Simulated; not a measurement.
## Zr$_{2}$O: one change and its effect

System: Zr$_{2}$O (Cm, 6 atoms in the cell).
Method of run 1: DFT r2SCAN, scalar-relativistic, plane waves, PAW, no spin polarisation.

The structure derives from a Materials Project entry. Text and figures count atoms from 1; the logs count them from 0 in places.

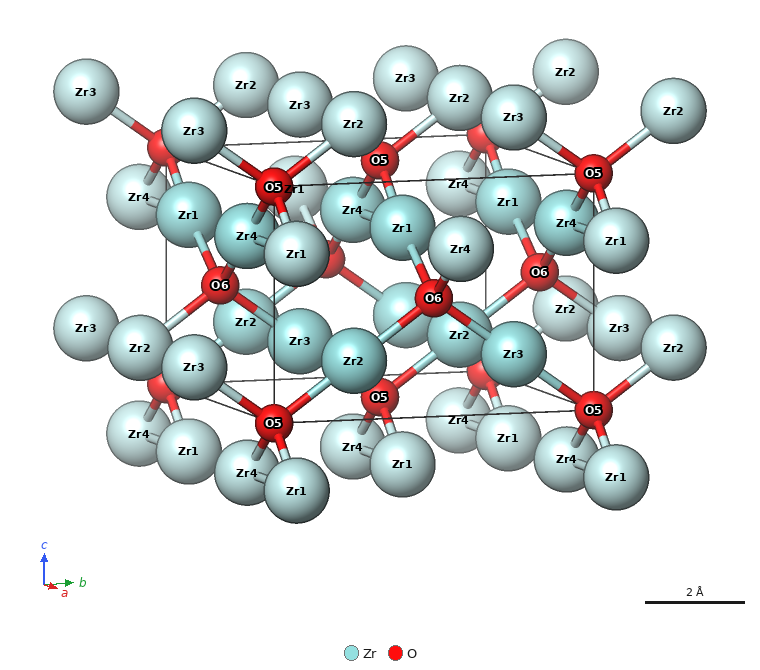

**Figure 1.** The structure as given in the input (ball-and-stick view of the cell 2 times as large as that of the calculation, set on its symmetry axes, seen at an oblique angle; neighbours outside the cell are drawn fainter; atoms are numbered from 1 in the order of the input). An atom can appear more than once, as a periodic image.

### Input file, run 1
```yaml
crystal:
  lattice:
    - [4.8457251933, 0.0, 0.0]
    - [0.0, 4.8457251933, 0.0]
    - [0.0, 0.0, 4.8457251933]
  atoms:
    - { symbol: Zr, position: [0.208726508, 0.208726508, 0.75] }
    - { symbol: Zr, position: [0.75, 0.25, 0.25] }
    - { symbol: Zr, position: [0.25, 0.75, 0.25] }
    - { symbol: Zr, position: [0.75, 0.75, 0.75] }
    - { symbol: O, position: [0.0, 0.0, 0.0] }
    - { symbol: O, position: [0.5, 0.5, 0.5] }
basis:
  ecutwfc: 500
kpoints:
  mp_grid: { grid: [10, 10, 10] }
hamiltonian:
  xc: r2scan
scf:
  occupations: { method: gaussian, width: 0.15 }
output:
  forces: true
  stress: true
  eigenvalues: true
```

Launched with:
```bash
dft run input.yaml --threads 2 --pin off --max-ram 5120MiB --backend cpu --events-out ev --progress --plain --runs-dir out
```

Hardware: 2 threads of Intel Xeon (Granite Rapids), 32 GiB of memory available, shared host.

### Output, shortened to warnings, some set-up lines, iterations and results (run 1)
```
Basis set: ecut = 500 eV, 2945 PW (Γ), exchange–correlation on 144×144×144 points (64 copies of the dense FFT grid, shifted against one another)
Symmetry: 2 space group operations
k-points: 282 of 1000 (time reversal used)
Initial density: superposition of atomic densities (neutral atoms: chi_scale 0, normalization atom), corrected by the library's trained network
[...]
SCF iter   1: F=—  HF=-17921.849248 eV  |F-HF|=—  |Δ(HF+E_count)|=         —  Δρ=1.29e-2  dr2=2.00e-1  dr2_τ=2.74e-1  ethr=1.77e-3  ⟨swp⟩=4.1  Hψ=38032  notcnv=0
SCF iter   2: F=—  HF=-17921.976755 eV  |F-HF|=—  |Δ(HF+E_count)|=   1.28e-1  Δρ=5.78e-3  dr2=2.95e-2  dr2_τ=4.09e-3  ethr=3.34e-4  ⟨swp⟩=2.0  Hψ=17982  notcnv=0  defer=41
SCF iter   3: F=—  HF=-17921.975681 eV  |F-HF|=—  |Δ(HF+E_count)|=   1.07e-3  Δρ=2.31e-3  dr2=3.08e-3  dr2_τ=4.42e-4  ethr=4.92e-5  ⟨swp⟩=2.0  Hψ=16716  notcnv=0  defer=41
SCF iter   4: F=—  HF=-17921.976882 eV  |F-HF|=—  |Δ(HF+E_count)|=   1.20e-3  Δρ=8.08e-4  dr2=5.72e-4  dr2_τ=8.99e-5  ethr=5.13e-6  ⟨swp⟩=2.0  Hψ=15548  notcnv=0  defer=41
SCF iter   5: F=—  HF=-17921.976946 eV  |F-HF|=—  |Δ(HF+E_count)|=   6.37e-5  Δρ=2.63e-4  dr2=7.84e-5  dr2_τ=5.54e-6  ethr=9.54e-7  ⟨swp⟩=2.0  Hψ=13976  notcnv=0  defer=41
SCF iter   6: F=—  HF=-17921.976997 eV  |F-HF|=—  |Δ(HF+E_count)|=   5.11e-5  Δρ=9.27e-5  dr2=1.30e-5  dr2_τ=4.10e-7  ethr=1.31e-7  ⟨swp⟩=2.0  Hψ=15463  notcnv=0  defer=41
SCF iter   7: F=—  HF=-17921.976998 eV  |F-HF|=—  |Δ(HF+E_count)|=   6.69e-7  Δρ=3.90e-5  dr2=1.69e-6  dr2_τ=1.59e-7  ethr=2.16e-8  ⟨swp⟩=2.0  Hψ=14123  notcnv=0  defer=41
SCF iter   8: F=—  HF=-17921.976998 eV  |F-HF|=—  |Δ(HF+E_count)|=   1.45e-7  Δρ=9.12e-6  dr2=1.76e-7  dr2_τ=1.76e-8  ethr=2.82e-9  ⟨swp⟩=2.0  Hψ=15666  notcnv=0  defer=41
SCF iter   9: F=-17921.976998 eV  HF=-17921.976998 eV  |F-HF|=1.23e-8  |Δ(HF+E_count)|=   3.65e-8  Δρ=3.97e-6  dr2=3.03e-8  dr2_τ=3.54e-9  ethr=1.67e-10  ⟨swp⟩=4.8  Hψ=32760  …
SCF 1 converged in 9 iterations: F = -17921.976998 eV  dr2 = 3.03e-8
SCF converged after 9 iterations
Free energy (F): -17921.976998 eV
Harris-Foulkes:  -17921.976998 eV  (|F-HF|=1.23e-8)
Internal energy: -17921.887122 eV  (E = F + TS)
E sigma→0 (E₀):  -17921.932060 eV
Entropy (-TS):   -0.089876 eV (-14.979 meV/atom)
Fermi energy:    12.682852 eV
--- Per-component energies (eV) ---
  E_band       = -509.336297
  E_kinetic    = 1685.790107
  E_local      = -3599.831492  (includes V_loc(G=0)·N_el)
  E_nonlocal   = 410.541710
  E_hartree    = 1191.143524
  E_xc         = -768.803191
  E_vxc        = -1054.334770  (∫ρ·V_xc dr)
  E_paw        = -12203.588917  (= ΣΔE_a)
  E_vpaw       = -396.932507  (= ΣTr[D̂ρ^β])
  E_aug_tail   = 0.002161  (compensation charges beyond the density's cutoff)
  E_vtau       = 63.140879  (kinetic-family band-sum trace: ∫τ·v_τ [+ j·A + Jᵃ·Aᵃ] dr)
  E_ewald      = -4636.418175
  E_core_change = -0.722848  (= ΣΔE_core)
  E_smearing   = -0.089876  (= −TS)
  E_closure    = 0.000000  (closes the sum)
  Σ components = -17921.976998   (vs F -17921.976998, Δ=0.00e0)
--- Forces (eV/Å), atoms counted from 1 ---
  atom   1  Zr     2.94998121     2.94998121    -2.63466645
  atom   2  Zr    -0.65886495     0.23521994     0.82694352
  atom   3  Zr     0.23521994    -0.65886495     0.82694352
  atom   4  Zr    -1.00762549    -1.00762549    -0.52628850
  atom   5  O     -1.33119198    -1.33119198     1.50311491
  atom   6  O     -0.18749583    -0.18749583     0.00396282
  max |Σ_I F_I| component: 2.29e-5 eV/Å
--- Stress (GPa, compression-positive) ---
        2.534381       2.080601      -1.946057
        2.080601       2.534381      -1.946057
       -1.946058      -1.946058       3.069379
  P = ⅓ Tr σ = 2.7127 GPa (27.127 kbar)
```

Run 2 used a changed input.

### The two runs side by side

```csv
quantity,run 1,run 2
outcome,converged,converged
free energy per atom (eV),−2986.9962,−2987.0690
"energy per atom, smearing taken to zero (eV)",−2986.9887,−2987.0608
gap on the mesh (eV),0.00,0.00
pressure (GPa),2.71,0.05
largest force (eV/Å),4.934,0.883
SCF iterations,9,9
irreducible k-points,282,282
plane waves at Γ,2945,2945
wall time (shared host),50 s,48 s
```

Which change of the input explains these differences?

The change (lines with − go, lines with + come):
```diff
-    - { symbol: Zr, position: [0.208726508, 0.208726508, 0.75] }
+    - { symbol: Zr, position: [0.208726508, 0.291273492, 0.75] }
```

With the same functional and potentials, run 2 lies 72.8 meV per atom lower. The pressure goes from 2.71 to 0.05 GPa. The largest force goes from 4.934 to 0.883 eV/Å. The number of SCF iterations is the same.

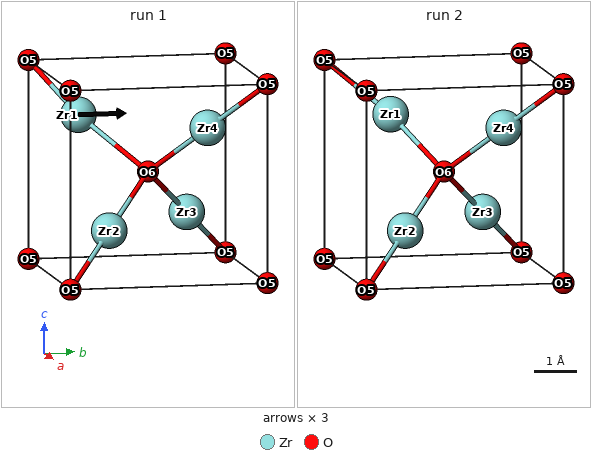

**Figure 2.** The two input geometries at one scale (ball-and-stick view of the cell of the calculation, seen slightly off an axis). The black arrows on the first give the shifts of the atoms relative to the cell, magnified 3 times. The atom that moves furthest is Zr1 (0.40 Å). O stays in place. The cell doesn't change. Among the contacts that change: Zr1–Zr4 3.438 → 3.144 Å, Zr1–O5 1.874 → 2.117 Å, Zr1–O6 2.335 → 2.117 Å.

### Output, shortened to warnings, some set-up lines, iterations and results (run 2)
```
Basis set: ecut = 500 eV, 2945 PW (Γ), exchange–correlation on 144×144×144 points (64 copies of the dense FFT grid, shifted against one another)
Symmetry: 2 space group operations
k-points: 282 of 1000 (time reversal used)
Initial density: superposition of atomic densities (neutral atoms: chi_scale 0, normalization atom), corrected by the library's trained network
[...]
SCF iter   1: F=—  HF=-17922.305444 eV  |F-HF|=—  |Δ(HF+E_count)|=         —  Δρ=1.43e-2  dr2=2.60e-1  dr2_τ=2.62e-1  ethr=1.77e-3  ⟨swp⟩=4.2  Hψ=38326  notcnv=0
SCF iter   2: F=—  HF=-17922.414398 eV  |F-HF|=—  |Δ(HF+E_count)|=   1.09e-1  Δρ=5.94e-3  dr2=3.36e-2  dr2_τ=5.20e-3  ethr=4.33e-4  ⟨swp⟩=2.0  Hψ=18001  notcnv=0  defer=38
SCF iter   3: F=—  HF=-17922.412601 eV  |F-HF|=—  |Δ(HF+E_count)|=   1.80e-3  Δρ=2.62e-3  dr2=4.00e-3  dr2_τ=4.61e-4  ethr=5.60e-5  ⟨swp⟩=2.0  Hψ=16662  notcnv=0  defer=38
SCF iter   4: F=—  HF=-17922.413853 eV  |F-HF|=—  |Δ(HF+E_count)|=   1.25e-3  Δρ=5.36e-4  dr2=3.87e-4  dr2_τ=2.02e-5  ethr=6.67e-6  ⟨swp⟩=2.0  Hψ=14358  notcnv=0  defer=38
SCF iter   5: F=—  HF=-17922.414012 eV  |F-HF|=—  |Δ(HF+E_count)|=   1.59e-4  Δρ=2.91e-4  dr2=1.34e-4  dr2_τ=1.27e-5  ethr=6.46e-7  ⟨swp⟩=2.0  Hψ=14579  notcnv=0  defer=38
SCF iter   6: F=—  HF=-17922.414006 eV  |F-HF|=—  |Δ(HF+E_count)|=   6.20e-6  Δρ=1.04e-4  dr2=1.71e-5  dr2_τ=5.54e-7  ethr=2.23e-7  ⟨swp⟩=2.0  Hψ=13553  notcnv=0  defer=38
SCF iter   7: F=—  HF=-17922.414005 eV  |F-HF|=—  |Δ(HF+E_count)|=   8.44e-7  Δρ=4.74e-5  dr2=2.58e-6  dr2_τ=2.06e-7  ethr=2.85e-8  ⟨swp⟩=2.0  Hψ=15919  notcnv=0  defer=38
SCF iter   8: F=—  HF=-17922.414005 eV  |F-HF|=—  |Δ(HF+E_count)|=   1.42e-7  Δρ=8.14e-6  dr2=1.12e-7  dr2_τ=6.15e-9  ethr=4.29e-9  ⟨swp⟩=2.0  Hψ=15339  notcnv=0  defer=38
SCF iter   9: F=-17922.414005 eV  HF=-17922.414005 eV  |F-HF|=9.36e-9  |Δ(HF+E_count)|=   6.53e-8  Δρ=3.14e-6  dr2=2.11e-8  dr2_τ=1.71e-9  ethr=1.67e-10  ⟨swp⟩=4.7  Hψ=32858  …
SCF 1 converged in 9 iterations: F = -17922.414005 eV  dr2 = 2.11e-8
SCF converged after 9 iterations
Free energy (F): -17922.414005 eV
Harris-Foulkes:  -17922.414005 eV  (|F-HF|=9.36e-9)
Internal energy: -17922.316176 eV  (E = F + TS)
E sigma→0 (E₀):  -17922.365091 eV
Entropy (-TS):   -0.097829 eV (-16.305 meV/atom)
Fermi energy:    12.672775 eV
--- Per-component energies (eV) ---
  E_band       = -506.466655
  E_kinetic    = 1683.315444
  E_local      = -3571.011677  (includes V_loc(G=0)·N_el)
  E_nonlocal   = 410.526603
  E_hartree    = 1178.941775
  E_xc         = -768.310325
  E_vxc        = -1053.601632  (∫ρ·V_xc dr)
  E_paw        = -12203.343933  (= ΣΔE_a)
  E_vpaw       = -396.679130  (= ΣTr[D̂ρ^β])
  E_aug_tail   = 0.002164  (compensation charges beyond the density's cutoff)
  E_vtau       = 63.099340  (kinetic-family band-sum trace: ∫τ·v_τ [+ j·A + Jᵃ·Aᵃ] dr)
  E_ewald      = -4651.713378
  E_core_change = -0.722848  (= ΣΔE_core)
  E_smearing   = -0.097829  (= −TS)
  E_closure    = -0.000000  (closes the sum)
  Σ components = -17922.414005   (vs F -17922.414005, Δ=0.00e0)
--- Forces (eV/Å), atoms counted from 1 ---
  atom   1  Zr     0.62424856    -0.62424856     0.00000000
  atom   2  Zr    -0.10330009     0.27321102     0.28272773
  atom   3  Zr    -0.27321102     0.10330009    -0.28272773
  atom   4  Zr     0.12263129    -0.12263129     0.00000000
  atom   5  O     -0.00697661     0.36339290    -0.08537025
  atom   6  O     -0.36339290     0.00697661     0.08537025
  max |Σ_I F_I| component: 7.67e-7 eV/Å
--- Stress (GPa, compression-positive) ---
        0.098253      -0.841309       0.367200
       -0.841309       0.098253       0.367200
        0.367200       0.367200      -0.059709
  P = ⅓ Tr σ = 0.0456 GPa (0.456 kbar)
```
